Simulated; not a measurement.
## BaLiF3 (Pm-3m): V_F, q = −1

One charge state (−1) of a vacancy in BaLiF3 (Pm-3m), run in a cell of 80 host atoms with 1 F taken out.

Calculated with an electronic-structure code; plane-wave PAW DFT, PBEsol and r2SCAN; relaxation and single points of a defect supercell at fixed charge in a uniform background.

## Step 1: Set-up

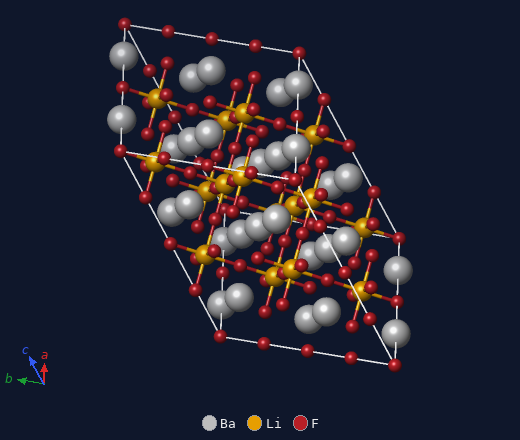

Start, viewed from a free direction; barium light grey, lithium orange, fluorine red. Some periodic images of atoms are drawn too.

The cell holds 79 atoms: 16 Ba, 16 Li and 47 F. Its edges and angles: a = 11.197 Å, b = 11.197 Å, c = 11.197 Å, α = 60.0°, β = 60.0°, γ = 60.0°. It derives from BaLiF3 (space group Pm-3m). Nearest the centre at fractional (0.500, 0.250, 0.750): Li53 at 1.98 Å, Li14 at 1.98 Å, F49 at 2.80 Å, F40 at 2.80 Å, Ba41 at 2.80 Å, F57 at 2.80 Å, F76 at 2.80 Å, Ba70 at 2.80 Å. The cell carries charge −1.

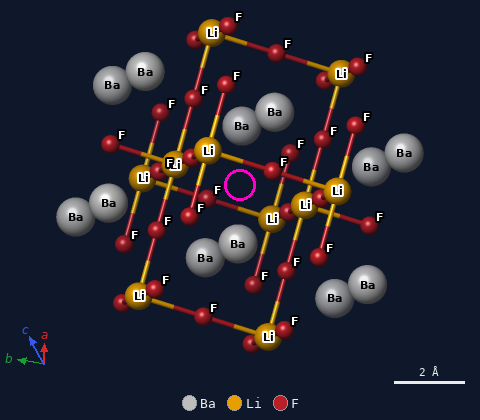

The atoms within 5 Å of the centre. A ring marks the centre wherever it is empty.

Structure file:

```xyz
79
Lattice="0.0000 7.9172 7.9172 7.9172 0.0000 7.9172 7.9172 7.9172 0.0000" Properties=species:S:1:pos:R:3 pbc="T T T"
Ba    0.0000    0.0000    0.0000
Ba    3.9586    3.9586    3.9586
Li    1.9793    1.9793    1.9793
Li    5.9379    5.9379    5.9379
F     3.9586    1.9793    1.9793
F     0.0000    1.9793    1.9793
F     1.9793    1.9793    0.0000
F     1.9793    1.9793    3.9586
F     1.9793    0.0000    1.9793
F     1.9793    3.9586    1.9793
Ba    3.9586    3.9586    0.0000
Ba    7.9172    7.9172    3.9586
Li    5.9379    5.9379    1.9793
Li    9.8965    9.8965    5.9379
F     7.9172    5.9379    1.9793
F     3.9586    5.9379    1.9793
F     5.9379    5.9379    0.0000
F     5.9379    5.9379    3.9586
F     5.9379    3.9586    1.9793
F     5.9379    7.9172    1.9793
Ba    3.9586    0.0000    3.9586
Ba    7.9172    3.9586    7.9172
Li    5.9379    1.9793    5.9379
Li    9.8965    5.9379    9.8965
F     7.9172    1.9793    5.9379
F     3.9586    1.9793    5.9379
F     5.9379    1.9793    3.9586
F     5.9379    1.9793    7.9172
F     5.9379    0.0000    5.9379
F     5.9379    3.9586    5.9379
Ba    7.9172    3.9586    3.9586
Ba   11.8758    7.9172    7.9172
Li    9.8965    5.9379    5.9379
Li   13.8551    9.8965    9.8965
F    11.8758    5.9379    5.9379
F     7.9172    5.9379    5.9379
F     9.8965    5.9379    3.9586
F     9.8965    5.9379    7.9172
F     9.8965    3.9586    5.9379
F     9.8965    7.9172    5.9379
Ba    0.0000    3.9586    3.9586
Ba    3.9586    7.9172    7.9172
Li    1.9793    5.9379    5.9379
Li    5.9379    9.8965    9.8965
F     3.9586    5.9379    5.9379
F     0.0000    5.9379    5.9379
F     1.9793    5.9379    3.9586
F     1.9793    5.9379    7.9172
F     1.9793    3.9586    5.9379
F     1.9793    7.9172    5.9379
Ba    3.9586    7.9172    3.9586
Ba    7.9172   11.8758    7.9172
Li    5.9379    9.8965    5.9379
Li    9.8965   13.8551    9.8965
F     3.9586    9.8965    5.9379
F     5.9379    9.8965    3.9586
F     5.9379    9.8965    7.9172
F     5.9379    7.9172    5.9379
F     5.9379   11.8758    5.9379
Ba    3.9586    3.9586    7.9172
Ba    7.9172    7.9172   11.8758
Li    5.9379    5.9379    9.8965
Li    9.8965    9.8965   13.8551
F     7.9172    5.9379    9.8965
F     3.9586    5.9379    9.8965
F     5.9379    5.9379    7.9172
F     5.9379    5.9379   11.8758
F     5.9379    3.9586    9.8965
F     5.9379    7.9172    9.8965
Ba    7.9172    7.9172    7.9172
Ba   11.8758   11.8758   11.8758
Li    9.8965    9.8965    9.8965
Li   13.8551   13.8551   13.8551
F    11.8758    9.8965    9.8965
F     7.9172    9.8965    9.8965
F     9.8965    9.8965    7.9172
F     9.8965    9.8965   11.8758
F     9.8965    7.9172    9.8965
F     9.8965   11.8758    9.8965
```

The host's dielectric constants go in as inputs: 2.69 for the electrons alone, 15.66 with the ions, from a response run on this crystal (DFPT, PBEsol) at that run's own cell.

The cell's shortest repeat is 11.2 Å.

## Step 2: Relaxing the atoms, PBEsol

Random displacements of about 0.05 Å break the site symmetry at the start, so that the relaxation can reach a distorted minimum if there is one. Forces are taken at one point at (¼, ¼, ¼). The cell holds 1 electron more than the neutral one, with a uniform background that keeps it neutral on the whole.

The input, qm1.relax/input.yaml:

```yaml
crystal:
  lattice:
    - [0.0, 3.95861044, 3.95861044]
    - [3.95861044, 0.0, 3.95861044]
    - [3.95861044, 3.95861044, 0.0]
  atoms:
    - { symbol: Ba, position: [0.0, 0.0, 0.0] }
    - { symbol: Ba, position: [0.5, 0.5, 0.5] }
    - { symbol: Li, position: [0.25, 0.25, 0.25] }
    - { symbol: Li, position: [0.75, 0.75, 0.75] }
    - { symbol: F, position: [0.0, 0.5, 0.5] }
    - { symbol: F, position: [0.5, 0.0, 0.0] }
    - { symbol: F, position: [0.0, 0.0, 0.5] }
    - { symbol: F, position: [0.5, 0.5, 0.0] }
    - { symbol: F, position: [0.0, 0.5, 0.0] }
    - { symbol: F, position: [0.5, 0.0, 0.5] }
  supercell: [2, 2, 2]
  defects: [{ vacancy: 54 }]
total_charge: -1
basis:
  ecutwfc: 420
  xc_grid: 2
hamiltonian:
  xc: pbesol
kpoints:
  mp_grid: { grid: [1, 1, 1], shift: [0.25, 0.25, 0.25] }
scf:
  occupations: { method: fixed }
  max_iter: 80
output:
  forces: true
  charged_corrections: { epsilon: 2.69, static_epsilon: 15.66 }
relax:
  f_tol: 0.02
  max_steps: 80
  random_displacement: { amplitude: 0.05, seed: 3326 }
checkpoint:
  write: "../qm1.relax.run"
  compress: false
  write_wavefunctions: true
  write_every: 100000
```

Run with:

```console
> dft run input.yaml --threads 4 --pin off --max-ram 7536MiB --backend cpu --events-out ev --progress --plain --runs-dir out
```

Numbers of over 12 decimals in the logs are rounded to 6 here.

Output:

```text
[... repeated set-up lines and file paths are left out, and long positions are rounded to six places ...]
Engine: dft, x86_64-unknown-linux-gnu
Pseudopotentials: kind: paw
Pseudopotential: Ba, paw, valence charge 10, recommended cutoff 420 eV (normal), Ba.paw
Pseudopotential: Li, paw, valence charge 3, recommended cutoff 420 eV (normal), Li.paw
Pseudopotential: F, paw, valence charge 7, recommended cutoff 420 eV (normal), F.paw
Functional definition: PBEsol
  exchange = pbesol_x
  correlation = pbesol_c
Crystal: 79 atoms, lattice volume = 992.541 Å³
Basis set: ecut = 420 eV, 19579 PW (Γ), exchange–correlation on 150×150×150 points (8 copies of the dense FFT grid, shifted against one another)
Bands: 348, of which v1, the nominal top of the filled ones, is band 269 counted from 1 (268 counted from 0)
Symmetry: 1 space group operations
k-points: 1
Non-local potential: Ba, projectors of the file, l = 0: 3, l = 1: 2, l = 2: 2, l = 3: 2
Non-local potential: Li, projectors of the file, l = 0: 3, l = 1: 2, l = 2: 1
Non-local potential: F, projectors of the file, l = 0: 2, l = 1: 2, l = 2: 1
PAW form: soft (Blöchl's): semilocal exchange-correlation on the pseudo side does not see the compensation charge
PAW frozen core: Ba, regenerated for the run's functional, and the local potential with it (the file was generated under x = pbe(κ = 0.804, μ = 0.219515), c = pbe(β = 0.066725))
PAW frozen core: F, regenerated for the run's functional, and the local potential with it (the file was generated under x = pbe(κ = 0.804, μ = 0.219515), c = pbe(β = 0.066725))
PAW one-centre angular grid: Ba, 194 points (default); XC on 64 Gauss nodes
PAW one-centre angular grid: Li, 110 points (default); XC on 64 Gauss nodes
PAW one-centre angular grid: F, 110 points (default); XC on 64 Gauss nodes
Initial density: superposition of atomic densities (neutral atoms scaled as one to the charged cell's electrons: chi_scale 0, normalization atom), corrected by the library's trained network
Initial wavefunctions: pseudopotential atomic-orbital guess
Functional: x = pbesol(κ = 0.804, μ = 0.123457), c = pbesol(β = 0.046)
SCF iter   1: F=—  HF=-134804.665722 eV  |F-HF|=—  |Δ(HF+E_count)|=         —  Δρ=2.41e-2  dr2=8.47e0  ethr=1.77e-3  ⟨swp⟩=6.0  Hψ=1111  notcnv=0  defer=77
preconditioner: auto → Resta (q_TF=auto, 2.464 Å⁻¹)  ε∞=3.5  [insulator: Δε(μ)=1.733 eV  Ē_g=16.140 eV  n_scr=258 (ndim 8)  ℏωp=25.7 eV  f_vac=0.000  ε∞_Penn≈3.5]
SCF iter   2: F=—  HF=-134802.660117 eV  |F-HF|=—  |Δ(HF+E_count)|=    2.01e0  Δρ=7.40e-3  dr2=1.70e0  ethr=1.57e-3  ⟨swp⟩=4.0  Hψ=510  notcnv=0  defer=77
SCF iter   3: F=—  HF=-134802.284907 eV  |F-HF|=—  |Δ(HF+E_count)|=   3.75e-1  Δρ=2.99e-3  dr2=1.57e-1  ethr=3.15e-4  ⟨swp⟩=5.0  Hψ=367  notcnv=0  defer=77
SCF iter   4: F=—  HF=-134802.256841 eV  |F-HF|=—  |Δ(HF+E_count)|=   2.81e-2  Δρ=1.29e-3  dr2=6.43e-2  ethr=2.92e-5  ⟨swp⟩=5.0  Hψ=434  notcnv=0  defer=77
SCF iter   5: F=—  HF=-134802.265853 eV  |F-HF|=—  |Δ(HF+E_count)|=   9.01e-3  Δρ=1.31e-3  dr2=1.03e-1  ethr=1.19e-5  ⟨swp⟩=5.0  Hψ=517  notcnv=0  defer=77
SCF iter   6: F=—  HF=-134802.254649 eV  |F-HF|=—  |Δ(HF+E_count)|=   1.12e-2  Δρ=7.46e-4  dr2=3.46e-2  ethr=1.19e-5  ⟨swp⟩=4.0  Hψ=279  notcnv=0  defer=77
SCF iter   7: F=—  HF=-134802.249685 eV  |F-HF|=—  |Δ(HF+E_count)|=   4.96e-3  Δρ=2.36e-4  dr2=1.86e-3  ethr=6.43e-6  ⟨swp⟩=4.0  Hψ=279  notcnv=0  defer=77
SCF iter   8: F=—  HF=-134802.250551 eV  |F-HF|=—  |Δ(HF+E_count)|=   8.66e-4  Δρ=2.47e-5  dr2=2.01e-5  ethr=3.45e-7  ⟨swp⟩=2.0  Hψ=349  notcnv=0  defer=77
SCF iter   9: F=-134802.250552 eV  HF=-134802.250552 eV  |F-HF|=2.91e-7  |Δ(HF+E_count)|=   9.78e-7  Δρ=6.94e-6  dr2=6.56e-7  ethr=1.86e-9  ⟨swp⟩=9.0  Hψ=1164  notcnv=0
SCF 1 converged in 9 iterations: F = -134802.250552 eV  dr2 = 6.56e-7
  greatest PAW one-centre occupation: 1.000 electrons in one spin orbital (limit 2), on the Li atom at site 72 (counted from 0), in its partial waves of l = 0
relax step   1: F+E_penalty+E_count = -134802.25055183 eV  Δ(F+E_penalty+E_count) = +0.000e0 eV  max|allowed force component| = 5.866e-1 eV/Å  Δτ_max = 0.0000 Å  (9 SCF iters, dr2 threshold 1.00e-5 eV, accepted)
[... the SCF cycles and remarks between the steps are left out from here to the last step ...]
relax step   2: F+E_penalty+E_count = -134802.26449975 eV  Δ(F+E_penalty+E_count) = -1.395e-2 eV  max|allowed force component| = 9.453e-1 eV/Å  Δτ_max = 0.1967 Å  (8 SCF iters, dr2 threshold 2.15e-5 eV, accepted)
relax step   3: F+E_penalty+E_count = -134802.83115498 eV  Δ(F+E_penalty+E_count) = -5.667e-1 eV  max|allowed force component| = 1.296e-1 eV/Å  Δτ_max = 0.1290 Å  (6 SCF iters, dr2 threshold 5.59e-5 eV, accepted)
relax step   4: F+E_penalty+E_count = -134802.84101267 eV  Δ(F+E_penalty+E_count) = -9.858e-3 eV  max|allowed force component| = 6.159e-2 eV/Å  Δτ_max = 0.0251 Å  (6 SCF iters, dr2 threshold 1.05e-6 eV, accepted)
relax step   5: F+E_penalty+E_count = -134802.84290035 eV  Δ(F+E_penalty+E_count) = -1.888e-3 eV  max|allowed force component| = 2.872e-2 eV/Å  Δτ_max = 0.0227 Å  (6 SCF iters, accepted)
SCF iter   1: F=—  HF=-134802.842409 eV  |F-HF|=—  |Δ(HF+E_count)|=         —  Δρ=2.97e-4  dr2=6.83e-4  ethr=1.36e-6  ⟨swp⟩=5.0  Hψ=710  notcnv=0  defer=77
SCF iter   2: F=—  HF=-134802.842275 eV  |F-HF|=—  |Δ(HF+E_count)|=   1.34e-4  Δρ=1.54e-4  dr2=1.98e-4  ethr=1.27e-7  ⟨swp⟩=2.0  Hψ=360  notcnv=0  defer=77
SCF iter   3: F=—  HF=-134802.842259 eV  |F-HF|=—  |Δ(HF+E_count)|=   1.54e-5  Δρ=3.87e-5  dr2=1.14e-5  ethr=3.68e-8  ⟨swp⟩=3.0  Hψ=530  notcnv=0  defer=73
SCF iter   4: F=—  HF=-134802.843443 eV  |F-HF|=—  |Δ(HF+E_count)|=   1.18e-3  Δρ=1.66e-5  dr2=2.04e-6  ethr=2.12e-9  ⟨swp⟩=2.0  Hψ=544  notcnv=0  defer=73
SCF iter   5: F=—  HF=-134802.843443 eV  |F-HF|=—  |Δ(HF+E_count)|=   7.02e-8  Δρ=3.75e-6  dr2=1.57e-7  ethr=3.80e-10  ⟨swp⟩=2.0  Hψ=530  notcnv=0  defer=73
SCF iter   6: F=-134802.843443 eV  HF=-134802.843443 eV  |F-HF|=4.98e-9  |Δ(HF+E_count)|=   3.71e-8  Δρ=1.26e-6  dr2=1.19e-8  ethr=1.86e-11  ⟨swp⟩=4.0  Hψ=1145  notcnv=0
SCF 6 converged in 6 iterations: F = -134802.843443 eV  dr2 = 1.19e-8
relax step   6: F+E_penalty+E_count = -134802.84344278 eV  Δ(F+E_penalty+E_count) = -5.424e-4 eV  max|allowed force component| = 5.979e-3 eV/Å  Δτ_max = 0.0074 Å  (6 SCF iters, accepted)
NSCF: frozen V_eff on 1 k-points
the band table was solved once a step of the walk had ended and its energy, with any forces and stress, was formed, with the checks that follow a solve (1552 applications of the Hamiltonian). They found nothing against the state; [...]
SCF converged after 6 iterations
Free energy (F): -134802.843443 eV
Harris-Foulkes:  -134802.843443 eV  (|F-HF|=4.98e-9)
Internal energy: -134802.843443 eV  (E = F + TS)
E sigma→0 (E₀):  -134802.843443 eV
Fermi energy:    11.120391 eV
--- Per-component energies (eV) ---
  E_band       = -2294.167483
  E_kinetic    = 12822.737611
  E_local      = -30163.522561  (includes V_loc(G=0)·N_el)
  E_nonlocal   = 3873.494940
  E_hartree    = 11143.418657
  E_xc         = -6598.983889
  E_vxc        = -7240.543845  (∫ρ·V_xc dr)
  E_paw        = -91663.912266  (= ΣΔE_a)
  E_vpaw       = -3873.271382  (= ΣTr[D̂ρ^β])
  E_aug_tail   = 0.096623  (compensation charges beyond the density's cutoff)
  E_ewald      = -34220.590293
  E_core_change = 4.417734  (= ΣΔE_core)
  E_smearing   = -0.000000  (= −TS)
  E_closure    = 0.000000  (closes the sum)
  E_deformation_potential = -18.223399  (in the stress; not in F)
  Σ components = -134802.843443   (vs F -134802.843443, Δ=0.00e0)
--- Forces (eV/Å), atoms counted from 1 ---
  atom   1  Ba     0.00059193     0.00051132    -0.00075875
  atom   2  Ba    -0.00135886    -0.00073076    -0.00012348
  [... 11 atoms left out ...]
  atom  14  Li    -0.00125179    -0.00020819     0.00047451
  [... 25 atoms left out ...]
  atom  40  F      0.00048563    -0.00039619    -0.00074353
  atom  41  Ba    -0.00143137    -0.00008062     0.00048210
  [... 7 atoms left out ...]
  atom  49  F      0.00071133    -0.00044106     0.00034802
  [... 2 atoms left out ...]
  atom  52  Ba     0.00105365    -0.00194074    -0.00303405
  atom  53  Li     0.00162190    -0.00056068     0.00043702
  [... 3 atoms left out ...]
  atom  57  F     -0.00045850     0.00055943     0.00024813
  [... 1 atom left out ...]
  atom  59  F     -0.00130900     0.00076462     0.00066320
  [... 10 atoms left out ...]
  atom  70  Ba    -0.00182260     0.00000487    -0.00052896
  [... 5 atoms left out ...]
  atom  76  F      0.00026144     0.00127954     0.00085674
  [... 3 atoms left out ...]
  max |Σ_I F_I| component: 4.36e-6 eV/Å
--- Charged-cell corrections in eV (Makov–Payne, q = -1.000 e, ε = 15.660) ---
  F (periodic)     = -134802.843443  (uncorrected; the corrections below are reported, never added to it)
  E_corr1          = +0.133123  (monopole, q²α_M/2εL)
  F Makov-Payne    = -134802.710320  (F + E_corr1; no measured alignment; for a localised charge, not one spread in a band: unchecked)
  no potential alignment in this run, which stands beside a crystal: run the host's input off dft write-host-input, and read the two finished runs by dft place-levels (neither reads a slab, a wire or a sheet, whose cell leaves a vacuum)
--- Band table (eV) ---
  k-point 0: bands = ["-35.1447", "-35.1446", "-35.1439", "-35.1438", [... 340 left out ...] "16.0331", "16.3020", "16.3061", "16.3602"]
--- Relaxed structure (6 steps of the walk, 6 accepted, 0 SCFs on fresh bases) ---
  F+E_penalty+E_count = -134802.84344278 eV   max|allowed force component| = 5.979e-3 eV/Å
  atoms:
    - { symbol: Ba, position: [0.000381, 0.002360, -0.001972] }
    - { symbol: Ba, position: [0.251069, 0.249768, 0.249195] }
    [... 11 atoms left out ...]
    - { symbol: Li, position: [0.377719, 0.372991, 0.872823] }
    [... 25 atoms left out ...]
    - { symbol: F, position: [0.246099, 0.504457, 0.753046] }
    - { symbol: Ba, position: [0.500339, 0.004779, -0.004339] }
    [... 7 atoms left out ...]
    - { symbol: F, position: [0.497684, 0.253280, 0.004158] }
    [... 2 atoms left out ...]
    - { symbol: Ba, position: [0.745756, 0.250219, 0.750001] }
    - { symbol: Li, position: [0.623012, 0.127574, 0.627413] }
    [... 3 atoms left out ...]
    - { symbol: F, position: [0.754659, 0.247334, 0.495961] }
    [... 1 atom left out ...]
    - { symbol: F, position: [0.754528, -0.003865, 0.747241] }
    [... 10 atoms left out ...]
    - { symbol: Ba, position: [0.500360, 0.495871, 0.504579] }
    [... 5 atoms left out ...]
    - { symbol: F, position: [0.497577, 0.504433, 0.753072] }
    [... 3 atoms left out ...]
```

Wall time 66 s (4 threads of Intel Xeon Platinum 8124M at 3.00GHz (Skylake/Cascade Lake), shared host); peak memory 2.2 GiB; 4.1 min of CPU time.

Step by step:

| step | energy less that of the first step (eV) | largest force component (eV/Å) |
| --- | --- | --- |
| 1 | 0.0000 | 0.5866 |
| 2 | -0.0139 | 0.9453 |
| 3 | -0.5806 | 0.1296 |
| 4 | -0.5905 | 0.0616 |
| 5 | -0.5923 | 0.0287 |
| 6 | -0.5929 | 0.0060 |

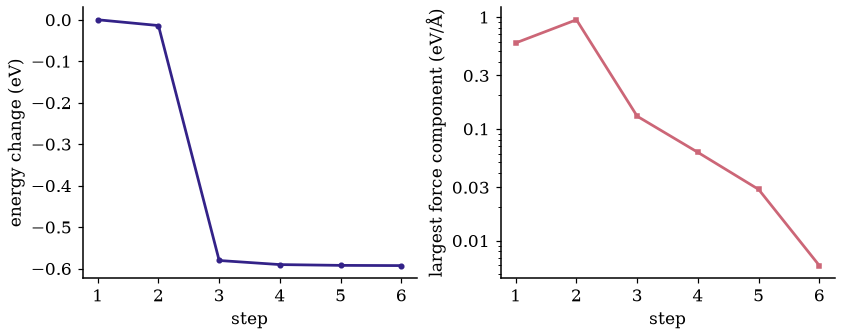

Energy and largest force along the relaxation.

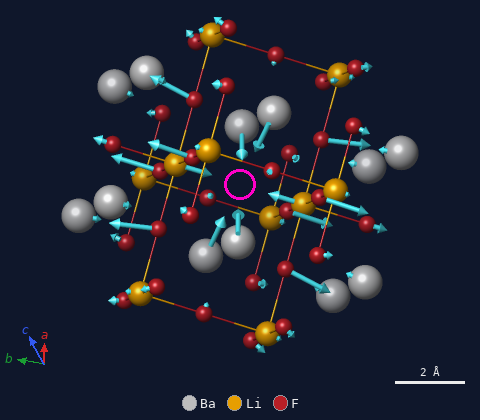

Displacements in the relaxation from the typed sites near the centre, exaggerated, the mean shift taken out; the longest in the cell stands for 0.06 Å. A ring marks the centre wherever it is empty.

The atoms that moved most (Å, from the sites as typed, ahead of the random displacement, the mean shift of all atoms taken out):

| atom | dx | dy | dz | length |
| --- | --- | --- | --- | --- |
| F57 | -0.056 | 0.001 | 0.010 | 0.057 |
| F76 | 0.056 | 0.001 | 0.011 | 0.057 |
| F40 | 0.056 | -0.010 | -0.001 | 0.057 |
| F56 | -0.056 | -0.003 | -0.011 | 0.057 |
| F58 | -0.056 | -0.011 | -0.001 | 0.057 |
| F8 | 0.056 | 0.000 | -0.010 | 0.057 |
| F49 | 0.056 | 0.011 | 0.002 | 0.057 |
| F59 | -0.056 | 0.010 | 0.000 | 0.057 |

The largest force component ends at 0.0060 eV/Å, within the tolerance of 0.02 eV/Å. The energy fell by 0.59 eV, counted from the randomly displaced start.

Neighbours of the ideal centre at the end:

| atom | distance (Å) |
| --- | --- |
| Li53 | 1.940 |
| Li14 | 1.946 |
| Ba12 | 2.740 |
| Ba41 | 2.748 |
| Ba70 | 2.750 |
| Ba52 | 2.753 |
| F56 | 2.841 |
| F58 | 2.842 |
| F8 | 2.845 |
| F40 | 2.846 |
| F59 | 2.846 |
| F57 | 2.848 |
| F49 | 2.851 |
| F76 | 2.853 |

[end of part 1 of 2]

[Logs are printed without paths, hosts, clocks, repeated set-up lines and the standing remarks that a program may print on its own settings, such as how far it seeks lower states.]

[Hosts, paths, dates, database ids (printed as entryN), source tags and the programs' standing remarks are cut or masked in the printed files.]

[A defect's name tells the site on which it was built; relaxed atoms can leave that site.]

[For some hosts the program warned that the k-mesh of the response run may be too coarse for force constants and the static dielectric constant; such warnings are not shown here.]
